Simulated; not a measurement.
Run report: AgSi$_{53}$ (charge −1), geometry relaxation (part 1 of 3)

The run: geometry relaxation of AgSi$_{53}$ (defect cell, 54 atoms in the cell, total charge −1). Method and program: DFT PBE, scalar-relativistic, plane waves, PAW, no spin polarisation.

The structure derives from an entry of the Crystallography Open Database. Figures and captions count atoms from 1; the log counts them from 0 in places.

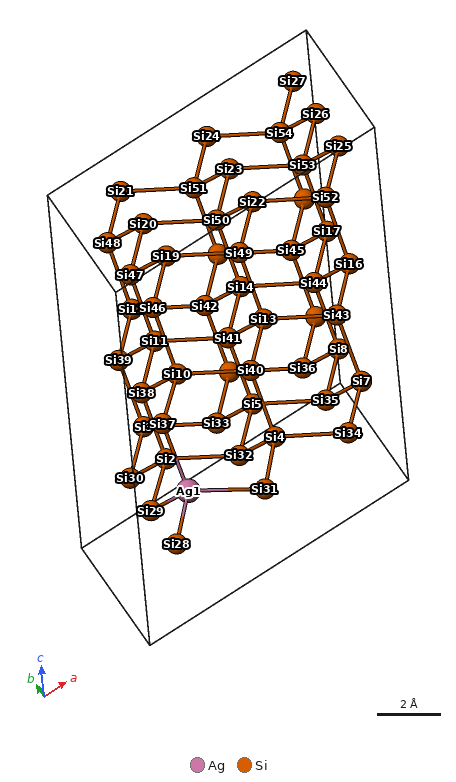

**Figure 1.** The starting structure (ball-and-stick view of the cell of the calculation, seen slightly off an axis; atoms are numbered from 1 in the order of the input).

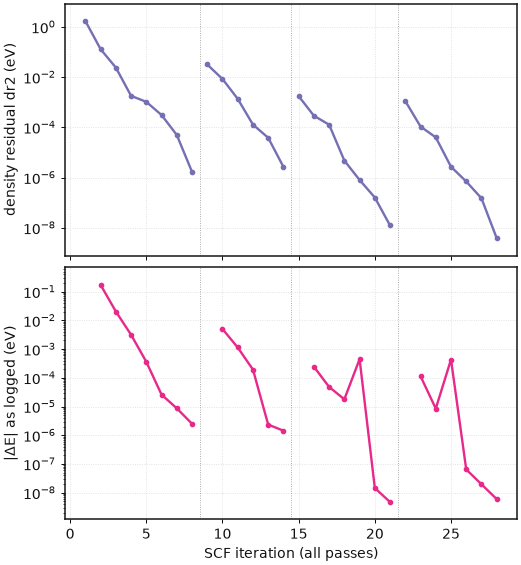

**Figure 2.** Convergence of the self-consistent field: density residual dr2 and size of the energy change against the SCF iteration. The dotted lines part the SCF passes of the relaxation: geometry steps, rejected trials and re-solves on a re-selected basis. The passes take 8, 6, 7 and 7 iterations.

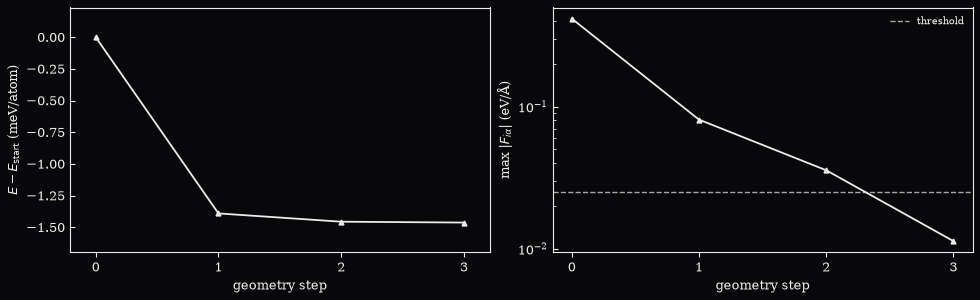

**Figure 3.** Progress of the relaxation, step by step (the first geometry is step 0 here and step 1 in the log).

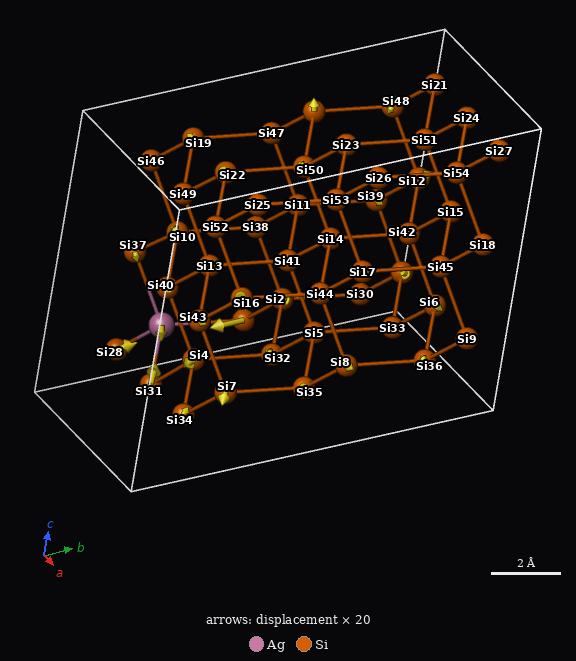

**Figure 4.** The starting structure with the displacements as yellow arrows, magnified 20 times (ball-and-stick view of the cell of the calculation, seen slightly off an axis). The largest move is that of Si29, 0.057 Å. By element the largest moves are Si 0.057 Å, Ag 0.024 Å. The cell doesn't change. Among the contacts that change: Ag1–Si31 2.478 → 2.421 Å, Ag1–Si29 2.474 → 2.420 Å, Ag1–Si28 2.461 → 2.423 Å, Si7–Si28 2.378 → 2.348 Å. Among the angles that change: Si29–Si20–Si48 106.7° → 109.0°, Ag1–Si29–Si2 107.0° → 109.2°. After 3 geometry steps the energy has fallen by 1.5 meV per atom. The largest force component goes from 0.42 to 0.011 eV/Å. (Atoms are counted from 1 in the order of the input.)

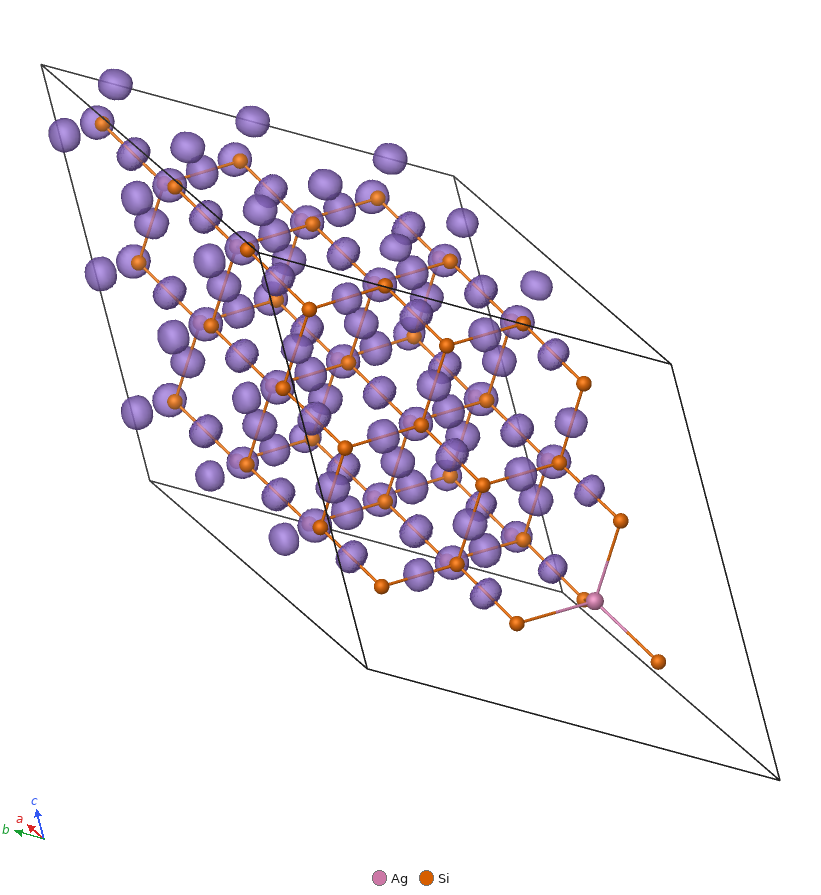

**Figure 5.** Isosurface of the ELF at 0.9 (purple), seen at an oblique angle. Only the valence region is drawn (cores and ρ < 0.01 e/Å³ removed). Sticks mark near contacts. The outline is the calculation cell. The ELF exceeds this value in 104 regions between bonded Si–Si atoms (shared pairs), counted in one cell of 54 atoms. Profiles from the grid: Si–Si (2.33 Å): the ELF peaks at about 0.95 between the atoms, which marks a shared electron pair. Si–Ag (2.42 Å): the ELF is about 0.40 at the midpoint. Core electrons are frozen (PAW), so the fields are smoothed inside the atomic spheres.

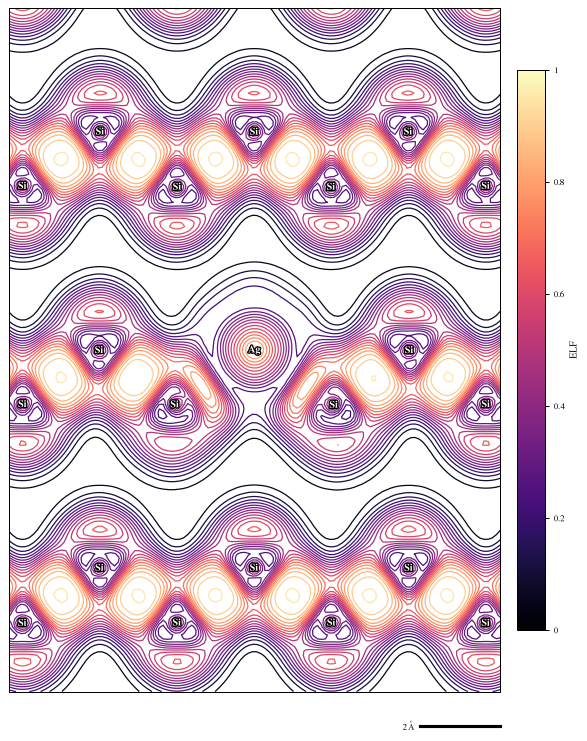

**Figure 6.** Electron localisation function on the (101̄) plane of the calculation cell. The section cuts through Ag and Si sites. Si–Si (2.33 Å): the ELF peaks at about 0.95 between the atoms (a covalent bond). Si–Ag (2.42 Å): the ELF is about 0.40 at the midpoint. The strong features right at Ag lie inside the PAW spheres (semicore, d or f shells) and say nothing about bonding.

The input and output of the run follow.

Input file
```yaml
crystal:
  lattice:
    - [8.2045149779, 0.0, 8.2045149779]
    - [8.2045149779, 8.2045149779, 0.0]
    - [0.0, 8.2045149779, 8.2045149779]
  atoms:
    - { symbol: Ag, position: [0.2481923017, 0.2510891937, 0.2529424172] }
    - { symbol: Si, position: [0.2504983304, 0.5843860089, 0.2505738147] }
    - { symbol: Si, position: [0.2505210238, 0.9147646711, 0.2506134131] }
    - { symbol: Si, position: [0.5829252018, 0.2506337655, 0.2493657948] }
    - { symbol: Si, position: [0.5842418038, 0.5831657659, 0.2499427231] }
    - { symbol: Si, position: [0.5829931344, 0.9173744461, 0.2493476981] }
    - { symbol: Si, position: [0.9170929658, 0.2495338531, 0.2504282443] }
    - { symbol: Si, position: [0.9170072977, 0.5832534135, 0.2504459662] }
    - { symbol: Si, position: [0.9163619206, 0.9169876354, 0.2500959253] }
    - { symbol: Si, position: [0.2492577351, 0.250570471, 0.5831141966] }
    - { symbol: Si, position: [0.2498283443, 0.5830545473, 0.5843629357] }
    - { symbol: Si, position: [0.2492722165, 0.9172575471, 0.5831580319] }
    - { symbol: Si, position: [0.5827688033, 0.2500541202, 0.5830137335] }
    - { symbol: Si, position: [0.5828177451, 0.5844720191, 0.5828172291] }
    - { symbol: Si, position: [0.5829007318, 0.917173244, 0.5830523925] }
    - { symbol: Si, position: [0.914459505, 0.2507666503, 0.5842811772] }
    - { symbol: Si, position: [0.9163317205, 0.5837411387, 0.583617455] }
    - { symbol: Si, position: [0.9163268447, 0.9165933519, 0.583630018] }
    - { symbol: Si, position: [0.2502838673, 0.2494812449, 0.9172033668] }
    - { symbol: Si, position: [0.2503270841, 0.5833402422, 0.9170804229] }
    - { symbol: Si, position: [0.2500097618, 0.9169768101, 0.9165006718] }
    - { symbol: Si, position: [0.5841856811, 0.2508054858, 0.9145284905] }
    - { symbol: Si, position: [0.5834240717, 0.5837297713, 0.916454308] }
    - { symbol: Si, position: [0.583475928, 0.9166509267, 0.9164267199] }
    - { symbol: Si, position: [0.9166072602, 0.2503174283, 0.916765349] }
    - { symbol: Si, position: [0.9169325285, 0.5831779025, 0.9169819446] }
    - { symbol: Si, position: [0.9165811188, 0.916716871, 0.9167556326] }
    - { symbol: Si, position: [0.1679453933, 0.1595045425, 0.1651170778] }
    - { symbol: Si, position: [0.1616443237, 0.5122308993, 0.1652515028] }
    - { symbol: Si, position: [0.1662916114, 0.8337852823, 0.1664219108] }
    - { symbol: Si, position: [0.5096591392, 0.1639461446, 0.1598167295] }
    - { symbol: Si, position: [0.5003913244, 0.500503754, 0.1662865722] }
    - { symbol: Si, position: [0.5003594744, 0.8333116801, 0.1662097566] }
    - { symbol: Si, position: [0.833184611, 0.166927408, 0.1666866372] }
    - { symbol: Si, position: [0.8344798663, 0.499507581, 0.1667589394] }
    - { symbol: Si, position: [0.8332795725, 0.8335291052, 0.1666916556] }
    - { symbol: Si, position: [0.1603708642, 0.1670124178, 0.5073872498] }
    - { symbol: Si, position: [0.1661569137, 0.5004363627, 0.5004695201] }
    - { symbol: Si, position: [0.1661406529, 0.833217329, 0.500462601] }
    - { symbol: Si, position: [0.4992488151, 0.1669747998, 0.4993559236] }
    - { symbol: Si, position: [0.4999039587, 0.5001341052, 0.5000077833] }
    - { symbol: Si, position: [0.4992781684, 0.8347179291, 0.4993290283] }
    - { symbol: Si, position: [0.8329428391, 0.1664122375, 0.5002853503] }
    - { symbol: Si, position: [0.8329737471, 0.5006251654, 0.5002742043] }
    - { symbol: Si, position: [0.8328808412, 0.8336830758, 0.5000523996] }
    - { symbol: Si, position: [0.1665230579, 0.1669095461, 0.8333326733] }
    - { symbol: Si, position: [0.1667095623, 0.499443431, 0.8346004893] }
    - { symbol: Si, position: [0.1665183949, 0.8335975207, 0.8334342002] }
    - { symbol: Si, position: [0.5001057912, 0.1664343622, 0.8331531632] }
    - { symbol: Si, position: [0.5001817798, 0.5006489183, 0.8329534806] }
    - { symbol: Si, position: [0.4999504133, 0.8336593858, 0.833029023] }
    - { symbol: Si, position: [0.8335417898, 0.1666082926, 0.8336467568] }
    - { symbol: Si, position: [0.8333487859, 0.500244216, 0.8335458034] }
    - { symbol: Si, position: [0.8333929037, 0.8331506854, 0.8335627825] }
  host:
    lattice:
      - [0.0, 2.734838326, 2.734838326]
      - [2.734838326, 0.0, 2.734838326]
      - [2.734838326, 2.734838326, 0.0]
    atoms:
      - { symbol: Si, position: [0.75, 0.75, 0.75] }
      - { symbol: Si, position: [0.5, 0.5, 0.5] }
total_charge: -1
basis:
  ecutwfc: 420
  xc_grid: 2
kpoints:
  mp_grid: { grid: [2, 2, 2], shift: [0.0, 0.0, 0.0] }
hamiltonian:
  xc: pbe
scf:
  occupations: { method: gaussian, width: 0.01 }
output:
  forces: true
  stress: false
  eigenvalues: true
  charged_corrections:
    defect_position: [0.25, 0.25, 0.25]
    epsilon: [[12.9813, 0.0, 0.0], [0.0, 12.9813, 0.0], [0.0, 0.0, 12.9813]]
  write_density: true
  write_potential: true
  elf: true
  volumetric_format: npy
relax:
  adjacent_minimum: "off"
  f_tol: 0.025
  max_steps: 60
```

Run as:
```bash
dft run input.yaml --threads 4 --pin off --max-ram 10240MiB --backend cpu --events-out ev --progress --plain --runs-dir out
```

What the program printed
```
Engine: dft, x86_64-unknown-linux-gnu
Pseudopotentials: kind: paw
Pseudopotential: Ag, paw, valence charge 19, recommended cutoff 420 eV (normal), Ag.paw
Pseudopotential: Si, paw, valence charge 4, recommended cutoff 420 eV (normal), Si.paw
Functional definition: PBE
  parameter kappa = 0.804
  parameter beta = 0.06672455060314922
  exchange = pbe_x(kappa = kappa, mu = beta*pi^2/3)
  correlation = pbe_c(beta = beta)
Crystal: 54 atoms, lattice volume = 1104.559 Å³
Basis set: ecut = 420 eV, 21595 PW (Γ), exchange–correlation on 160×160×160 points (8 copies of the dense FFT grid, shifted against one another)
Bands: 170, of which v1, the nominal top of the filled ones, is band 116 counted from 1 (115 counted from 0)
Symmetry: 1 space group operations
Space group: P1 (ITA 1), of the structure as read, at distance tolerance 1.0e-4 Å
k-points: 8
Non-local potential: Ag, projectors of the file, l = 0: 3, l = 1: 2, l = 2: 2, l = 3: 1
Non-local potential: Si, projectors of the file, l = 0: 2, l = 1: 2, l = 2: 2
PAW form: soft (Blöchl's): semilocal exchange-correlation on the pseudo side does not see the compensation charge
PAW one-centre angular grid: Ag, 590 points (default); XC on 64 Gauss nodes
PAW one-centre angular grid: Si, 110 points (default); XC on 64 Gauss nodes
Initial density: superposition of atomic densities (neutral atoms scaled as one to the charged cell's electrons: chi_scale 0, normalization atom), corrected by the library's trained network
Initial wavefunctions: pseudopotential atomic-orbital guess
Functional: x = pbe(κ = 0.804, μ = 0.2195149727645171), c = pbe(β = 0.06672455060314922)
SCF iter   1: F=—  HF=-41279.330643 eV  |F-HF|=—  |Δ(HF+E_count)|=         —  Δρ=8.39e-3  dr2=1.71e0  ethr=1.77e-3  ⟨swp⟩=6.0  Hψ=6207  notcnv=0  defer=247
preconditioner: auto → Kerker (q_TF=auto, 2.103 Å⁻¹)  [metal: Δε(μ)=0.008 eV  Ē_g=7.729 eV  σ=0.010 eV  W_gap=0.37  n_scr=168 (ndim 8)  ℏωp=16.7 eV  f_vac=0.000  D(μ)=55.25/eV (n_scr^D=530)]
SCF iter   2: F=—  HF=-41279.157259 eV  |F-HF|=—  |Δ(HF+E_count)|=   1.73e-1  Δρ=3.35e-3  dr2=1.29e-1  ethr=7.36e-4  ⟨swp⟩=2.6  Hψ=2552  notcnv=0  defer=321
preconditioner: auto → Resta (q_TF=auto, 2.103 Å⁻¹)  ε∞=5.6  [insulator: Δε(μ)=0.021 eV  Ē_g=7.771 eV  σ=0.010 eV  W_gap=0.86  n_scr=168 (ndim 8)  ℏωp=16.7 eV  f_vac=0.000  D(μ)=14.51/eV (n_scr^D=64)  ε∞_Penn≈5.6]
SCF iter   3: F=—  HF=-41279.136877 eV  |F-HF|=—  |Δ(HF+E_count)|=   2.04e-2  Δρ=1.06e-3  dr2=2.39e-2  ethr=5.57e-5  ⟨swp⟩=2.0  Hψ=2188  notcnv=0  defer=361
SCF iter   4: F=—  HF=-41279.133720 eV  |F-HF|=—  |Δ(HF+E_count)|=   3.16e-3  Δρ=3.50e-4  dr2=1.79e-3  ethr=1.03e-5  ⟨swp⟩=3.1  Hψ=2311  notcnv=0  defer=373
SCF iter   5: F=—  HF=-41279.134080 eV  |F-HF|=—  |Δ(HF+E_count)|=   3.61e-4  Δρ=1.45e-4  dr2=1.03e-3  ethr=7.71e-7  ⟨swp⟩=2.0  Hψ=1920  notcnv=0  defer=373
SCF iter   6: F=—  HF=-41279.134055 eV  |F-HF|=—  |Δ(HF+E_count)|=   2.60e-5  Δρ=1.00e-4  dr2=3.09e-4  ethr=4.43e-7  ⟨swp⟩=2.0  Hψ=1178  notcnv=0  defer=373
SCF iter   7: F=—  HF=-41279.134046 eV  |F-HF|=—  |Δ(HF+E_count)|=   8.68e-6  Δρ=3.26e-5  dr2=4.96e-5  ethr=1.33e-7  ⟨swp⟩=1.9  Hψ=1050  notcnv=0  defer=373
SCF iter   8: F=-41279.134044 eV  HF=-41279.134043 eV  |F-HF|=3.33e-7  |Δ(HF+E_count)|=   2.51e-6  Δρ=9.44e-6  dr2=1.68e-6  ethr=6.73e-9  ⟨swp⟩=19.9  Hψ=12614  notcnv=0
SCF 1 converged in 8 iterations: F = -41279.134044 eV  dr2 = 1.68e-6
  Residual-converged pass: ⟨swp⟩=1.0  Hψ=1392  notcnv=0  max |occ|·‖R‖ = 7.0e-9 eV (tolerance 1.0e-8 eV)  dr2=1.68e-6  dr2_onsite=3.55e-8  max |Δocc| = 1.4e-9
  greatest PAW one-centre occupation: 1.001 electrons in one spin orbital (limit 2), on the Ag atom at site 0 (counted from 0), in its partial waves of l = 0
relax step   1: F+E_penalty+E_count = -41279.13404368 eV  Δ(F+E_penalty+E_count) = +0.000e0 eV  max|allowed force component| = 4.153e-1 eV/Å  Δτ_max = 0.0000 Å  (8 SCF iters, dr2 threshold 1.56e-5 eV, accepted)
Initial density: handed on by an earlier stage of this run
Initial wavefunctions: those handed on with the density
iter 1 solved again at ethr=1.21e-5 eV; its pass at ethr=3.10e-3 eV (dr2=2.82e-2 eV) is discarded
SCF iter   1: F=—  HF=-41279.215512 eV  |F-HF|=—  |Δ(HF+E_count)|=         —  Δρ=1.48e-3  dr2=3.17e-2  ethr=1.21e-5  ⟨swp⟩=2.8  Hψ=3990  notcnv=0  defer=379
preconditioner: auto → Resta (q_TF=auto, 2.103 Å⁻¹)  ε∞=5.6  [insulator: Δε(μ)=0.036 eV  Ē_g=7.769 eV  σ=0.010 eV  W_gap=0.58  n_scr=168 (ndim 8)  ℏωp=16.7 eV  f_vac=0.000  D(μ)=42.12/eV (n_scr^D=330)  ε∞_Penn≈5.6]
SCF iter   2: F=—  HF=-41279.210486 eV  |F-HF|=—  |Δ(HF+E_count)|=   5.03e-3  Δρ=7.45e-4  dr2=8.39e-3  ethr=1.21e-5  ⟨swp⟩=2.0  Hψ=1902  notcnv=0  defer=379
SCF iter   3: F=—  HF=-41279.209346 eV  |F-HF|=—  |Δ(HF+E_count)|=   1.14e-3  Δρ=2.81e-4  dr2=1.36e-3  ethr=3.62e-6  ⟨swp⟩=2.1  Hψ=1579  notcnv=0  defer=379
SCF iter   4: F=—  HF=-41279.209152 eV  |F-HF|=—  |Δ(HF+E_count)|=   1.94e-4  Δρ=7.33e-5  dr2=1.28e-4  ethr=5.87e-7  ⟨swp⟩=2.0  Hψ=1961  notcnv=0  defer=379
SCF iter   5: F=—  HF=-41279.209154 eV  |F-HF|=—  |Δ(HF+E_count)|=   2.35e-6  Δρ=4.06e-5  dr2=3.83e-5  ethr=5.51e-8  ⟨swp⟩=2.1  Hψ=1232  notcnv=0  defer=379
SCF iter   6: F=-41279.209156 eV  HF=-41279.209156 eV  |F-HF|=1.78e-7  |Δ(HF+E_count)|=   1.44e-6  Δρ=1.09e-5  dr2=2.66e-6  ethr=4.65e-9  ⟨swp⟩=17.0  Hψ=12059  notcnv=0
SCF 2 converged in 6 iterations: F = -41279.209156 eV  dr2 = 2.66e-6
relax step   2: F+E_penalty+E_count = -41279.20915572 eV  Δ(F+E_penalty+E_count) = -7.511e-2 eV  max|allowed force component| = 8.099e-2 eV/Å  Δτ_max = 0.0472 Å  (6 SCF iters, dr2 threshold 1.08e-5 eV, accepted)
SCF iter   1: F=—  HF=-41279.212509 eV  |F-HF|=—  |Δ(HF+E_count)|=         —  Δρ=3.21e-4  dr2=1.74e-3  ethr=4.32e-6  ⟨swp⟩=3.1  Hψ=2723  notcnv=0  defer=378
preconditioner: auto → Resta (q_TF=auto, 2.103 Å⁻¹)  ε∞=5.6  [insulator: Δε(μ)=0.040 eV  Ē_g=7.772 eV  σ=0.010 eV  W_gap=0.66  n_scr=168 (ndim 8)  ℏωp=16.7 eV  f_vac=0.000  D(μ)=43.70/eV (n_scr^D=338)  ε∞_Penn≈5.6]
SCF iter   2: F=—  HF=-41279.212265 eV  |F-HF|=—  |Δ(HF+E_count)|=   2.44e-4  Δρ=1.58e-4  dr2=2.89e-4  ethr=7.49e-7  ⟨swp⟩=1.9  Hψ=1704  notcnv=0  defer=378
SCF iter   3: F=—  HF=-41279.212217 eV  |F-HF|=—  |Δ(HF+E_count)|=   4.81e-5  Δρ=7.52e-5  dr2=1.27e-4  ethr=1.25e-7  ⟨swp⟩=2.2  Hψ=1592  notcnv=0  defer=378
SCF iter   4: F=—  HF=-41279.212234 eV  |F-HF|=—  |Δ(HF+E_count)|=   1.79e-5  Δρ=1.62e-5  dr2=4.72e-6  ethr=5.46e-8  ⟨swp⟩=1.9  Hψ=991  notcnv=0  defer=378
SCF iter   5: F=—  HF=-41279.212683 eV  |F-HF|=—  |Δ(HF+E_count)|=   4.48e-4  Δρ=5.33e-6  dr2=8.00e-7  ethr=2.04e-9  ⟨swp⟩=2.0  Hψ=1673  notcnv=0  defer=378
SCF iter   6: F=—  HF=-41279.212683 eV  |F-HF|=—  |Δ(HF+E_count)|=   1.45e-8  Δρ=2.94e-6  dr2=1.60e-7  ethr=3.45e-10  ⟨swp⟩=2.0  Hψ=1871  notcnv=0  defer=378
SCF iter   7: F=-41279.212683 eV  HF=-41279.212683 eV  |F-HF|=8.54e-9  |Δ(HF+E_count)|=   4.71e-9  Δρ=6.60e-7  dr2=1.23e-8  ethr=4.31e-11  ⟨swp⟩=14.2  Hψ=9887  notcnv=0
SCF 3 converged in 7 iterations: F = -41279.212683 eV  dr2 = 1.23e-8
relax step   3: F+E_penalty+E_count = -41279.21268279 eV  Δ(F+E_penalty+E_count) = -3.527e-3 eV  max|allowed force component| = 3.567e-2 eV/Å  Δτ_max = 0.0058 Å  (7 SCF iters, accepted)
```

Timing: a run of the PBE relaxation behind this (54 atoms in its input) took 5.3 min of wall time on 4 threads of AMD EPYC (Zen 3), with a peak memory of 4.9 GiB. The machine was shared with other jobs. The program was a development build.
